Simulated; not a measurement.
## IrO2 (P4_2/mnm): Drude plasma energy along x against volume

The cell of IrO2 (P4_2/mnm) is scaled evenly and the response computed anew at each volume, on one mesh. The atoms keep their fractional positions. x, y and z are the Cartesian axes of the input cell.

It takes space group P4_2/mnm (No. 136, tetragonal). The conventional cell has a = 4.505 Å, b = 4.505 Å, c = 3.159 Å, α = 90.00°, β = 90.00°, γ = 90.00°. Ir on site a has 6 O at 1.96 to 2.00 Å as nearest neighbours. O on site f is surrounded by 3 Ir at 1.96 to 2.00 Å.

Method: PBE, independent particles, k-mesh 8×8×10 with interpolation inside its cells, Gaussian parameter 0.1 eV.

Launch of the response step: `dft run input.yaml --threads 4 --pin off --max-ram 8192MiB --backend cpu --events-out ev --progress --plain --runs-dir out`. The series took 14.5 min in all, on 4 threads of AMD EPYC (Zen 3) (shared host).

| V/V₀ | V (Å³, primitive cell) | Drude plasma energy along x (eV) |
| --- | --- | --- |
| 0.94 | 60.26 | ? |
| 0.96 | 61.54 | 4.334 |
| 0.98 | 62.82 | 4.244 |
| 1.00 | 64.11 | 4.158 |
| 1.02 | 65.39 | 4.074 |
| 1.04 | 66.67 | 3.994 |
| 1.06 | 67.95 | 3.916 |

For small changes the quantity should be close to linear in ln V.

Working, on the rows shown:

| x = ln(V/V₀) | y = Drude plasma energy along x |
| --- | --- |
| -0.040822 | 4.334 |
| -0.0202027 | 4.244 |
| 0 | 4.158 |
| 0.0198026 | 4.074 |
| 0.0392207 | 3.994 |
| 0.0582689 | 3.916 |

Means: x̄ = 0.0093779, ȳ = 4.12. Σ(x − x̄)(y − ȳ) = -0.02898, Σ(x − x̄)² = 0.006873. Slope = -0.02898 / 0.006873 = -4.217; intercept = ȳ − slope · x̄ = 4.1595. The line misses the rows shown by at most 0.0023 eV.

What does the fit predict for the withheld row, and how well does it do?

At x = -0.061875 the line gives y = 4.4205 eV. The run gave 4.427 eV, so the extrapolation is off by 0.0065 eV, 1.3 % of the range in the table.

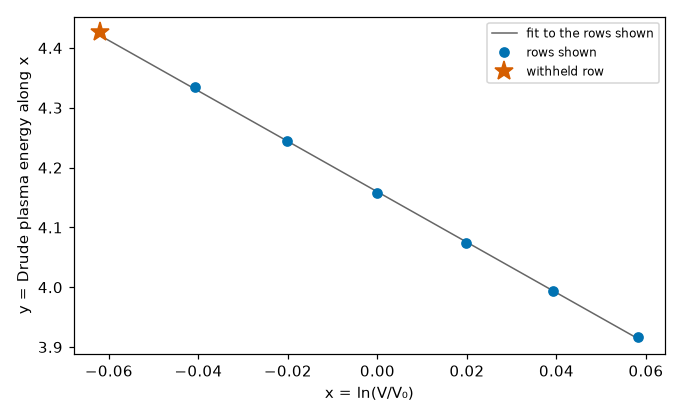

Between the rows on either side of x = 0 the slope is (4.074 − 4.244) / (0.019803 − (-0.020203)) = -4.249. So d ln ωp/d ln V = -1.02; free electrons would give −0.50. The cell comes from an older database entry, whose edges can be off by a per cent or so. The values come from a sum over the points of one k-mesh and carry its error, which is largest for Fermi-surface quantities. Spin-orbit coupling is left out.
